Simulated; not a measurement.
# Se_O (+1) in a 54-atom cell of MgO (Fm-3m)

Aim: the structure, spin and electronic states of Se_O in MgO (Fm-3m) with charge +1. The model is a cell of 54 host atoms with 1 O taken out and 1 Se put in.

Main program and level: unnamed code; plane-wave PAW DFT, r2SCAN; relaxation and single points of a defect supercell at fixed charge in a uniform background.

### Step 1. Starting point

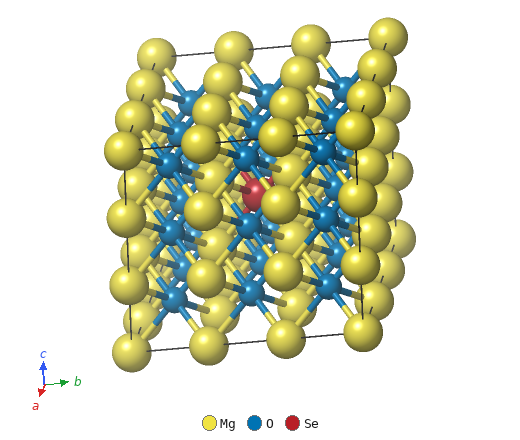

The starting structure, seen slightly off an axis (magnesium yellow, oxygen blue, selenium red). Bonds to atoms that aren't drawn are left out. Some periodic images of atoms are drawn too.

The cell holds 54 atoms: 27 Mg, 26 O and 1 Se. Cell: a = 8.925 Å, b = 8.925 Å, c = 8.925 Å, α = 60.0°, β = 60.0°, γ = 60.0°. It derives from MgO (space group Fm-3m). Nearest the centre at fractional (0.500, 0.500, 0.500): Se28 at 0.00 Å, Mg51 at 2.10 Å, Mg47 at 2.10 Å, Mg35 at 2.10 Å, Mg45 at 2.10 Å, Mg29 at 2.10 Å, Mg33 at 2.10 Å, O30 at 2.98 Å. The cell carries charge +1.

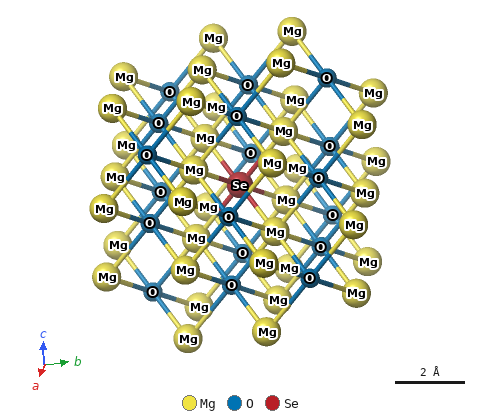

The atoms within 5 Å of the centre.

Screening for the image-charge correction: ε∞ = 3.24, ε0 = 10.37, from a response run on this crystal (DFPT, PBEsol) at that run's own cell.

The cell's shortest repeat is 8.9 Å.

The total moment is held at 1 μB.

### Step 2. Relaxation, r2SCAN

Random displacements of about 0.05 Å break the site symmetry at the start, so that the relaxation can reach a distorted minimum if there is one. Forces are taken at one point at (¼, ¼, ¼). The cell holds 1 electron fewer than the neutral one, with a uniform background that keeps it neutral on the whole. The electron count is odd, so at least one spin is unpaired; this run locks the moment at 1 μB.

The input, qp1_M1.relax/input.yaml:

```yaml
crystal:
  lattice:
    - [0.0, 6.31124291, 6.31124291]
    - [6.31124291, 0.0, 6.31124291]
    - [6.31124291, 6.31124291, 0.0]
  atoms:
    - { symbol: Mg, position: [0.0, 0.0, 0.0] }
    - { symbol: O, position: [0.16666667, 0.16666667, 0.16666667] }
    - { symbol: Mg, position: [0.0, 0.0, 0.33333333] }
    - { symbol: O, position: [0.16666667, 0.16666667, 0.5] }
    - { symbol: Mg, position: [0.0, 0.0, 0.66666667] }
    - { symbol: O, position: [0.16666667, 0.16666667, 0.83333333] }
    - { symbol: Mg, position: [0.0, 0.33333333, 0.0] }
    - { symbol: O, position: [0.16666667, 0.5, 0.16666667] }
    - { symbol: Mg, position: [0.0, 0.33333333, 0.33333333] }
    - { symbol: O, position: [0.16666667, 0.5, 0.5] }
    - { symbol: Mg, position: [0.0, 0.33333333, 0.66666667] }
    - { symbol: O, position: [0.16666667, 0.5, 0.83333333] }
    - { symbol: Mg, position: [0.0, 0.66666667, 0.0] }
    - { symbol: O, position: [0.16666667, 0.83333333, 0.16666667] }
    - { symbol: Mg, position: [0.0, 0.66666667, 0.33333333] }
    - { symbol: O, position: [0.16666667, 0.83333333, 0.5] }
    - { symbol: Mg, position: [0.0, 0.66666667, 0.66666667] }
    - { symbol: O, position: [0.16666667, 0.83333333, 0.83333333] }
    - { symbol: Mg, position: [0.33333333, 0.0, 0.0] }
    - { symbol: O, position: [0.5, 0.16666667, 0.16666667] }
    - { symbol: Mg, position: [0.33333333, 0.0, 0.33333333] }
    - { symbol: O, position: [0.5, 0.16666667, 0.5] }
    - { symbol: Mg, position: [0.33333333, 0.0, 0.66666667] }
    - { symbol: O, position: [0.5, 0.16666667, 0.83333333] }
    - { symbol: Mg, position: [0.33333333, 0.33333333, 0.0] }
    - { symbol: O, position: [0.5, 0.5, 0.16666667] }
    - { symbol: Mg, position: [0.33333333, 0.33333333, 0.33333333] }
    - { symbol: Se, position: [0.5, 0.5, 0.5] }
    - { symbol: Mg, position: [0.33333333, 0.33333333, 0.66666667] }
    - { symbol: O, position: [0.5, 0.5, 0.83333333] }
    - { symbol: Mg, position: [0.33333333, 0.66666667, 0.0] }
    - { symbol: O, position: [0.5, 0.83333333, 0.16666667] }
    - { symbol: Mg, position: [0.33333333, 0.66666667, 0.33333333] }
    - { symbol: O, position: [0.5, 0.83333333, 0.5] }
    - { symbol: Mg, position: [0.33333333, 0.66666667, 0.66666667] }
    - { symbol: O, position: [0.5, 0.83333333, 0.83333333] }
    - { symbol: Mg, position: [0.66666667, 0.0, 0.0] }
    - { symbol: O, position: [0.83333333, 0.16666667, 0.16666667] }
    - { symbol: Mg, position: [0.66666667, 0.0, 0.33333333] }
    - { symbol: O, position: [0.83333333, 0.16666667, 0.5] }
    - { symbol: Mg, position: [0.66666667, 0.0, 0.66666667] }
    - { symbol: O, position: [0.83333333, 0.16666667, 0.83333333] }
    - { symbol: Mg, position: [0.66666667, 0.33333333, 0.0] }
    - { symbol: O, position: [0.83333333, 0.5, 0.16666667] }
    - { symbol: Mg, position: [0.66666667, 0.33333333, 0.33333333] }
    - { symbol: O, position: [0.83333333, 0.5, 0.5] }
    - { symbol: Mg, position: [0.66666667, 0.33333333, 0.66666667] }
    - { symbol: O, position: [0.83333333, 0.5, 0.83333333] }
    - { symbol: Mg, position: [0.66666667, 0.66666667, 0.0] }
    - { symbol: O, position: [0.83333333, 0.83333333, 0.16666667] }
    - { symbol: Mg, position: [0.66666667, 0.66666667, 0.33333333] }
    - { symbol: O, position: [0.83333333, 0.83333333, 0.5] }
    - { symbol: Mg, position: [0.66666667, 0.66666667, 0.66666667] }
    - { symbol: O, position: [0.83333333, 0.83333333, 0.83333333] }
  host:
    repeats: [3, 3, 3]
    atoms:
      - { symbol: Mg, position: [0.0, 0.0, 0.0] }
      - { symbol: O, position: [0.5, 0.5, 0.5] }
total_charge: 1
basis:
  ecutwfc: 500
  xc_grid: 2
hamiltonian:
  xc: r2scan
  pseudopotentials: { kind: paw, paw: { folder: soft_1 } }
kpoints:
  mp_grid: { grid: [1, 1, 1], shift: [0.25, 0.25, 0.25] }
magnetization:
  spin_polarized: true
  initial_magnetization: 1
  spin_locking: { lock_magnetization: hard }
scf:
  occupations: { method: fixed }
  max_iter: 100
output:
  forces: true
  charged_corrections:
    epsilon: 3.24
    static_epsilon: 10.37
    defect_position: [0.5, 0.5, 0.5]
relax:
  f_tol: 0.02
  max_steps: 80
  random_displacement: { amplitude: 0.05, seed: 7939 }
checkpoint:
  write: "../qp1_M1.relax.run"
  compress: false
  write_wavefunctions: true
  write_every: 100000
```

Launch:

```sh
> dft run input.yaml --threads 4 --pin off --max-ram 7536MiB --backend cpu --events-out ev --progress --plain --runs-dir out
```

Numbers of over 12 decimals in the logs are rounded to 6 here.

Log:

```text
[... repeated set-up lines and file paths are left out, and long positions are rounded to six places ...]
Warning: This run holds its total moment fixed (magnetization.spin_locking.lock_magnetization: hard) and mixes its density by anderson or broyden (scf.mixing.algorithm, typed or taken by auto). [...]
Engine: dft, aarch64-unknown-linux-gnu
Pseudopotentials: kind: paw
Pseudopotential: Mg, paw, valence charge 10, recommended cutoff 500 eV (meta_gga), soft_1/Mg.paw
Pseudopotential: O, paw, valence charge 6, recommended cutoff 500 eV (meta_gga), soft_1/O.paw
Pseudopotential: Se, paw, valence charge 16, recommended cutoff 500 eV (meta_gga), soft_1/Se.paw
Functional definition: r2SCAN
  parameter k0 = 0.174
  parameter k1 = 0.065
  parameter a1 = 4.9479
  exchange = r2scan_x(k0 = k0, k1 = k1, a1 = a1)
  correlation = r2scan_c
Crystal: 54 atoms, lattice volume = 502.776 Å³
Basis set: ecut = 500 eV, 12675 PW (Γ), exchange–correlation on 144×144×144 points (8 copies of the dense FFT grid, shifted against one another)
Bands: 275, of which v1, the nominal top of the filled ones, is band 221 counted from 1 (220 counted from 0)
Symmetry: 1 space group operations
k-points: 1
Non-local potential: Mg, projectors of the file, l = 0: 3, l = 1: 2, l = 2: 1
Non-local potential: O, projectors of the file, l = 0: 2, l = 1: 2, l = 2: 1
Non-local potential: Se, projectors of the file, l = 0: 2, l = 1: 2, l = 2: 3, l = 3: 1
PAW form: soft (Blöchl's): semilocal exchange-correlation on the pseudo side does not see the compensation charge
PAW frozen core: Mg, regenerated for the run's functional (the file was generated under x = pbe(κ = 0.804, μ = 0.219515), c = pbe(β = 0.066725))
PAW frozen core: O, regenerated for the run's functional (the file was generated under x = pbe(κ = 0.804, μ = 0.219515), c = pbe(β = 0.066725))
PAW frozen core: Se, regenerated for the run's functional (the file was generated under x = pbe(κ = 0.804, μ = 0.219515), c = pbe(β = 0.066725))
PAW one-centre angular grid: Mg, 302 points (default); XC on 224 Gauss nodes
PAW one-centre angular grid: O, 302 points (default); XC on 160 Gauss nodes
PAW one-centre angular grid: Se, 590 points (default); XC on 160 Gauss nodes
Initial density: superposition of atomic densities (chi_scale 0.1, normalization cell, long waves kept (reshape's long-wave potential 0.34 eV rms))
Starting moments: Σ|m| = 1 μB on 54 of 54 sites
Initial wavefunctions: pseudopotential atomic-orbital guess
Functional: x = r2scan, c = r2scan; τ floored in thin density (d = 2e-4 eV/Å³)
SCF iter   1: F=—  HF=-72353.181411 eV  |F-HF|=—  |Δ(HF+E_count)|=         —  Δρ=4.43e-2 (↑4.05e-2 ↓4.43e-2)  dr2=2.38e1  dr2_τ=4.32e-1  dr2_m=8.22e-2  M=1.000 μB ∫|m|=1.037 μB  β_m=1.20  ethr=3.10e-3  ⟨swp⟩=5.0  Hψ=1592  notcnv=0  defer=100
preconditioner: auto → Resta (q_TF=auto, 2.669 Å⁻¹)  ε∞=3.1  [insulator: Δε(μ)=0.048 eV  Ē_g=16.686 eV  n_scr=168 (ndim 8)  ℏωp=24.3 eV  f_vac=0.000  ε∞_Penn≈3.1]
spin=Collinear: Resta preconditioning applied to the charge; magnetization (m = ρ↑ − ρ↓) channel mixes plain (no charge-response kernel on spin).
SCF iter   2: F=—  HF=-72357.406086 eV  |F-HF|=—  |Δ(HF+E_count)|=    4.22e0  Δρ=2.97e-2 (↑2.97e-2 ↓2.90e-2)  dr2=1.23e1  dr2_τ=8.50e-2  dr2_m=3.09e-3  M=1.000 μB ∫|m|=1.163 μB  β_m=1.20  ethr=3.10e-3  ⟨swp⟩=3.0  Hψ=1038  notcnv=0  defer=102  κ⁻¹=1.0e0(r=1)
SCF iter   3: F=—  HF=-72360.731661 eV  |F-HF|=—  |Δ(HF+E_count)|=    3.33e0  Δρ=1.32e-2 (↑8.37e-3 ↓1.32e-2)  dr2=1.67e0  dr2_τ=2.72e-2  dr2_m=1.11e-1  M=1.000 μB ∫|m|=1.257 μB  β_m=1.20  ethr=2.79e-3  ⟨swp⟩=2.5  Hψ=985  notcnv=0  defer=103  κ⁻¹=6.5e-2(r=2)
SCF iter   4: F=—  HF=-72361.292702 eV  |F-HF|=—  |Δ(HF+E_count)|=   5.61e-1  Δρ=6.46e-3 (↑6.46e-3 ↓6.26e-3)  dr2=6.40e-1  dr2_τ=9.28e-3  dr2_m=3.44e-3  M=1.000 μB ∫|m|=1.227 μB  β_m=1.20  ethr=3.79e-4  ⟨swp⟩=2.0  Hψ=981  notcnv=0  defer=105  κ⁻¹=4.2e-2(r=3)
SCF iter   5: F=—  HF=-72361.612036 eV  |F-HF|=—  |Δ(HF+E_count)|=   3.19e-1  Δρ=4.29e-3 (↑3.57e-3 ↓4.29e-3)  dr2=1.56e-1  dr2_τ=3.80e-3  dr2_m=7.04e-3  M=1.000 μB ∫|m|=1.194 μB  β_m=1.20  ethr=1.45e-4  ⟨swp⟩=2.0  Hψ=849  notcnv=0  defer=105  κ⁻¹=1.1e-2(r=4)
SCF iter   6: F=—  HF=-72361.691022 eV  |F-HF|=—  |Δ(HF+E_count)|=   7.90e-2  Δρ=2.33e-3 (↑2.33e-3 ↓2.27e-3)  dr2=4.79e-2  dr2_τ=9.21e-4  dr2_m=8.39e-4  M=1.000 μB ∫|m|=1.191 μB  β_m=1.20  ethr=3.54e-5  ⟨swp⟩=2.0  Hψ=651  notcnv=0  defer=105  κ⁻¹=2.9e-3(r=5)
SCF iter   7: F=—  HF=-72361.716044 eV  |F-HF|=—  |Δ(HF+E_count)|=   2.50e-2  Δρ=1.09e-3 (↑9.77e-4 ↓1.09e-3)  dr2=1.13e-2  dr2_τ=2.10e-4  dr2_m=6.31e-4  M=1.000 μB ∫|m|=1.179 μB  β_m=1.20  ethr=1.09e-5  ⟨swp⟩=2.0  Hψ=717  notcnv=0  defer=105  κ⁻¹=6.2e-4(r=6)
SCF iter   8: F=—  HF=-72361.721490 eV  |F-HF|=—  |Δ(HF+E_count)|=   5.45e-3  Δρ=4.54e-4 (↑3.21e-4 ↓4.54e-4)  dr2=1.79e-3  dr2_τ=3.67e-5  dr2_m=1.41e-4  M=1.000 μB ∫|m|=1.174 μB  β_m=1.20  ethr=2.57e-6  ⟨swp⟩=2.0  Hψ=902  notcnv=0  defer=105  κ⁻¹=1.2e-4(r=7)
SCF iter   9: F=—  HF=-72361.723159 eV  |F-HF|=—  |Δ(HF+E_count)|=   1.67e-3  Δρ=2.38e-4 (↑2.10e-4 ↓2.38e-4)  dr2=5.93e-4  dr2_τ=1.28e-5  dr2_m=1.51e-5  M=1.000 μB ∫|m|=1.175 μB  β_m=1.20  ethr=4.06e-7  ⟨swp⟩=2.0  Hψ=836  notcnv=0  defer=105  κ⁻¹=2.9e-5(r=8)
SCF iter  10: F=—  HF=-72361.723771 eV  |F-HF|=—  |Δ(HF+E_count)|=   6.12e-4  Δρ=1.29e-4 (↑1.19e-4 ↓1.29e-4)  dr2=1.35e-4  dr2_τ=3.73e-6  dr2_m=4.44e-6  M=1.000 μB ∫|m|=1.175 μB  β_m=1.20  ethr=1.34e-7  ⟨swp⟩=2.0  Hψ=841  notcnv=0  defer=105  κ⁻¹=8.0e-6(r=8)
SCF iter  11: F=—  HF=-72361.723962 eV  |F-HF|=—  |Δ(HF+E_count)|=   1.91e-4  Δρ=5.84e-5 (↑5.84e-5 ↓5.64e-5)  dr2=2.74e-5  dr2_τ=8.89e-7  dr2_m=9.18e-7  M=1.000 μB ∫|m|=1.176 μB  β_m=1.20  ethr=3.06e-8  ⟨swp⟩=2.0  Hψ=758  notcnv=0  defer=105  κ⁻¹=3.9e-5(r=8)
SCF iter  12: F=—  HF=-72361.724001 eV  |F-HF|=—  |Δ(HF+E_count)|=   3.85e-5  Δρ=3.13e-5 (↑2.88e-5 ↓3.13e-5)  dr2=6.94e-6  dr2_τ=1.87e-7  dr2_m=4.97e-7  M=1.000 μB ∫|m|=1.176 μB  β_m=1.20  ethr=2.27e-9  ⟨swp⟩=4.0  Hψ=1461  notcnv=0  κ⁻¹=1.2e-5(r=8)
SCF iter  13: F=-72361.724008 eV  HF=-72361.724006 eV  |F-HF|=2.03e-6  |Δ(HF+E_count)|=   5.44e-6  Δρ=1.63e-5 (↑1.50e-5 ↓1.63e-5)  dr2=1.88e-6  dr2_τ=4.33e-8  dr2_m=3.97e-8  M=1.000 μB ∫|m|=1.176 μB  ethr=1.57e-9  ⟨swp⟩=3.0  Hψ=1411  notcnv=0
SCF 1 converged in 13 iterations: F = -72361.724008 eV  dr2 = 1.88e-6
  greatest PAW one-centre occupation: 1.000 electrons in one spin orbital (limit 2), on the Mg atom at site 32 (counted from 0), in its partial waves of l = 0
[...]
SCF iter   4: F=—  HF=-72366.799966 eV  |F-HF|=—  |Δ(HF+E_count)|=   5.69e-4  Δρ=1.91e-5 (↑1.39e-5 ↓1.91e-5)  dr2=2.25e-6  dr2_τ=5.44e-8  dr2_m=3.81e-7  M=1.000 μB ∫|m|=1.165 μB  β_m=1.20  ethr=6.85e-9  ⟨swp⟩=2.0  Hψ=899  notcnv=0  defer=92  κ⁻¹=7.3e-3(r=3)
SCF iter   5: F=—  HF=-72366.799967 eV  |F-HF|=—  |Δ(HF+E_count)|=   1.36e-6  Δρ=2.02e-5 (↑9.23e-6 ↓2.02e-5)  dr2=2.75e-6  dr2_τ=3.45e-8  dr2_m=3.60e-7  M=1.000 μB ∫|m|=1.165 μB  β_m=1.20  ethr=5.11e-10  ⟨swp⟩=2.0  Hψ=647  notcnv=0  defer=92  κ⁻¹=9.2e-4(r=4)
SCF iter   6: F=—  HF=-72366.799968 eV  |F-HF|=—  |Δ(HF+E_count)|=   3.69e-7  Δρ=1.68e-5 (↑7.21e-6 ↓1.68e-5)  dr2=2.07e-6  dr2_τ=2.03e-8  dr2_m=2.01e-7  M=1.000 μB ∫|m|=1.165 μB  β_m=1.20  ethr=5.11e-10  ⟨swp⟩=2.0  Hψ=635  notcnv=0  defer=92  κ⁻¹=3.1e-4(r=5)
SCF iter   7: F=—  HF=-72366.799968 eV  |F-HF|=—  |Δ(HF+E_count)|=   1.51e-7  Δρ=6.23e-6 (↑6.23e-6 ↓6.01e-6)  dr2=3.81e-7  dr2_τ=5.31e-9  dr2_m=5.12e-9  M=1.000 μB ∫|m|=1.165 μB  β_m=1.20  ethr=4.69e-10  ⟨swp⟩=2.0  Hψ=841  notcnv=0  defer=92  κ⁻¹=1.2e-4(r=6)
SCF iter   8: F=—  HF=-72366.799968 eV  |F-HF|=—  |Δ(HF+E_count)|=   1.29e-7  Δρ=5.30e-6 (↑2.98e-6 ↓5.30e-6)  dr2=1.78e-7  dr2_τ=3.20e-9  dr2_m=2.14e-8  M=1.000 μB ∫|m|=1.165 μB  β_m=1.20  ethr=8.65e-11  ⟨swp⟩=2.0  Hψ=834  notcnv=0  defer=92  κ⁻¹=6.2e-5(r=7)
SCF iter   9: F=—  HF=-72366.799968 eV  |F-HF|=—  |Δ(HF+E_count)|=   4.74e-8  Δρ=1.91e-6 (↑1.91e-6 ↓1.90e-6)  dr2=3.40e-8  dr2_τ=6.94e-10  dr2_m=7.36e-10  M=1.000 μB ∫|m|=1.165 μB  β_m=1.20  ethr=2.27e-11  ⟨swp⟩=4.0  Hψ=1549  notcnv=0  κ⁻¹=2.6e-5(r=8)
SCF iter  10: F=-72366.799968 eV  HF=-72366.799968 eV  |F-HF|=3.20e-9  |Δ(HF+E_count)|=   1.41e-8  Δρ=6.73e-7 (↑6.73e-7 ↓6.50e-7)  dr2=4.20e-9  dr2_τ=1.18e-10  dr2_m=2.47e-10  M=1.000 μB ∫|m|=1.165 μB  ethr=7.70e-12  ⟨swp⟩=3.0  Hψ=1386  notcnv=0
SCF 7 converged in 10 iterations: F = -72366.799968 eV  dr2 = 4.20e-9
relax step   7: F+E_penalty+E_count = -72366.79996796 eV  Δ(F+E_penalty+E_count) = -4.252e-4 eV  max|allowed force component| = 1.004e-2 eV/Å  Δτ_max = 0.0029 Å  (10 SCF iters, accepted)
NSCF: frozen V_eff on 1 k-points
the band table was solved once a step of the walk had ended and its energy, with any forces and stress, was formed, with the checks that follow a solve (2268 applications of the Hamiltonian). They found nothing against the state; [...]
iter 1 solved again at ethr=1.00e-12 eV; its pass at ethr=3.10e-3 eV (dr2=4.27e-9 eV) is discarded
SCF iter   1: F=—  HF=-72366.799968 eV  |F-HF|=—  |Δ(HF+E_count)|=         —  Δρ=6.72e-7 (↑6.72e-7 ↓6.50e-7)  dr2=4.20e-9  dr2_τ=1.17e-10  dr2_m=2.47e-10  M=1.000 μB ∫|m|=1.165 μB  β_m=1.20  ethr=1.00e-12  ⟨swp⟩=2.5  Hψ=1950  notcnv=0
SCF iter   2: F=-72366.799968 eV  HF=-72366.799968 eV  |F-HF|=2.08e-9  |Δ(HF+E_count)|=   2.23e-9  Δρ=4.58e-7 (↑4.58e-7 ↓4.57e-7)  dr2=1.98e-9  dr2_τ=5.80e-11  dr2_m=6.87e-11  M=1.000 μB ∫|m|=1.165 μB  ethr=1.00e-12  ⟨swp⟩=2.0  Hψ=999  notcnv=0
SCF 8 converged in 2 iterations: F = -72366.799968 eV  dr2 = 1.98e-9
NSCF: frozen V_eff on 1 k-points
the band table was solved once a step of the walk had ended and its energy, with any forces and stress, was formed, with the checks that follow a solve (1592 applications of the Hamiltonian). They found nothing against the state; [...]
SCF converged after 2 iterations
Stability not checked: this state was not tested for a lower state beside it, because the mixer in use, unlike msr1, does not test its closes by its own steps (another_mixer; see scf.mixing.algorithm and scf.lower_state_search)
Magnetization: 1.0000 μB (221.0000 up, 220.0000 down)
Absolute magnetization: 1.1564 μB (∫|ρ↑−ρ↓|, with the PAW one-centre terms)
Spin contamination: 0.0033 ħ² per cell (⟨S²⟩ above its minimum at these occupations)
Per-site moments (μB) at R_I (Å): [(-2.054804784711826e-5, 0.845851), (0.00153699, 0.860816), (-5.213766131242399e-6, 0.851924), [... 51 left out ...]
Free energy (F): -72366.799968 eV
Harris-Foulkes:  -72366.799968 eV  (|F-HF|=2.08e-9)
Internal energy: -72366.799968 eV  (E = F + TS)
E sigma→0 (E₀):  -72366.799968 eV
Fermi energy:    8.777210 (↑ 8.633880, ↓ 8.777210) eV
--- Per-component energies (eV) ---
  E_band       = -8638.372290
  E_kinetic    = 6554.765968
  E_local      = -47424.581496  (includes V_loc(G=0)·N_el)
  E_nonlocal   = 6252.086902
  E_hartree    = 16248.728417
  E_xc         = -2673.892437
  E_vxc        = -3831.417520  (∫ρ·V_xc dr)
  E_paw        = -14640.808373  (= ΣΔE_a)
  E_vpaw       = -2929.031064  (= ΣTr[D̂ρ^β])
  E_aug_tail   = 0.007084  (compensation charges beyond the density's cutoff)
  E_vtau       = 242.340939  (kinetic-family band-sum trace: ∫τ·v_τ [+ j·A + Jᵃ·Aᵃ] dr)
  E_ewald      = -36679.803187
  E_core_change = -3.302847  (= ΣΔE_core)
  E_smearing   = -0.000000  (= −TS)
  E_closure    = 0.000000  (closes the sum)
  E_deformation_potential = 18.782160  (in the stress; not in F)
  Σ components = -72366.799968   (vs F -72366.799968, Δ=0.00e0)
--- Forces (eV/Å), atoms counted from 1 ---
  atom   1  Mg     0.00037953     0.00023035    -0.00130710
  atom   2  O     -0.00237866    -0.00035416     0.00316715
  [... 9 atoms left out ...]
  atom  12  O     -0.00193740    -0.00198925     0.00123986
  [... 15 atoms left out ...]
  atom  28  Se    -0.00825720    -0.00619080     0.00784857
  atom  29  Mg     0.00207063    -0.00394213     0.00265042
  atom  30  O     -0.00085055    -0.00544505     0.00437852
  [... 1 atom left out ...]
  atom  32  O     -0.00071519    -0.00137243    -0.00117498
  atom  33  Mg     0.00693984     0.00592796     0.00066262
  [... 1 atom left out ...]
  atom  35  Mg    -0.00233203     0.00483750    -0.00215763
  [... 9 atoms left out ...]
  atom  45  Mg     0.00278090    -0.00629375    -0.00026472
  [... 1 atom left out ...]
  atom  47  Mg    -0.00549941    -0.00237663    -0.00703702
  [... 3 atoms left out ...]
  atom  51  Mg     0.00596527     0.01040005    -0.00269212
  [... 3 atoms left out ...]
  max |Σ_I F_I| component: 3.57e-2 eV/Å
--- Charged-cell corrections in eV (Makov–Payne, q = +1.000 e, ε = 10.370) ---
  F (periodic)     = -72366.799968  (uncorrected; the corrections below are reported, never added to it)
  E_corr1          = +0.252188  (monopole, q²α_M/2εL)
  F Makov-Payne    = -72366.547780  (F + E_corr1; no measured alignment; for a localised charge, not one spread in a band: unchecked)
  no potential alignment in this run, which stands beside a crystal: run the host's input off dft write-host-input, and read the two finished runs by dft place-levels (neither reads a slab, a wire or a sheet, whose cell leaves a vacuum)
--- Band table (eV) ---
  k-point 0 ↑: bands = ["-67.0129", "-67.0126", "-66.9629", "-66.9620", [... 267 left out ...] "21.5984", "21.6392", "21.6645", "21.8306"]
  k-point 0 ↓: bands = ["-67.0114", "-67.0110", "-66.9622", "-66.9612", [... 267 left out ...] "21.6081", "21.6475", "21.6714", "21.8462"]
--- Relaxed structure (7 steps of the walk, 7 accepted, 0 SCFs on fresh bases) ---
  F+E_penalty+E_count = -72366.79996796 eV   max|allowed force component| = 1.004e-2 eV/Å
  atoms:
    - { symbol: Mg, position: [0.000593, -0.001166, -2.028732946044305e-5] }
    - { symbol: O, position: [0.166577, 0.166663, 0.164590] }
    [... 9 atoms left out ...]
    - { symbol: O, position: [0.167618, 0.498767, 0.832525] }
    [... 15 atoms left out ...]
    - { symbol: Se, position: [0.500437, 0.498804, 0.500195] }
    - { symbol: Mg, position: [0.317363, 0.310699, 0.680135] }
    - { symbol: O, position: [0.500786, 0.499549, 0.835938] }
    [... 1 atom left out ...]
    - { symbol: O, position: [0.500754, 0.835219, 0.164497] }
    - { symbol: Mg, position: [0.313760, 0.682489, 0.317961] }
    [... 1 atom left out ...]
    - { symbol: Mg, position: [0.318320, 0.689053, 0.680141] }
    [... 9 atoms left out ...]
    - { symbol: Mg, position: [0.682827, 0.308763, 0.319822] }
    [... 1 atom left out ...]
    - { symbol: Mg, position: [0.687554, 0.315228, 0.681855] }
    [... 3 atoms left out ...]
    - { symbol: Mg, position: [0.683780, 0.686864, 0.319609] }
    [... 3 atoms left out ...]
```

The job ended after 4.5 min (4 threads of Arm Neoverse V1, shared host; peak memory 2.5 GiB).

(Continued in part 2 of 2.)

[Logs are printed without paths, hosts, clocks, repeated set-up lines and the standing remarks that a program may print on its own settings, such as how far it seeks lower states.]

[Hosts, paths, dates, database ids (printed as entryN), source tags and the programs' standing remarks are cut or masked in the printed files.]

[A defect's name tells the site on which it was built; relaxed atoms can leave that site.]

[For some hosts the program warned that the k-mesh of the response run may be too coarse for force constants and the static dielectric constant; such warnings are not shown here.]
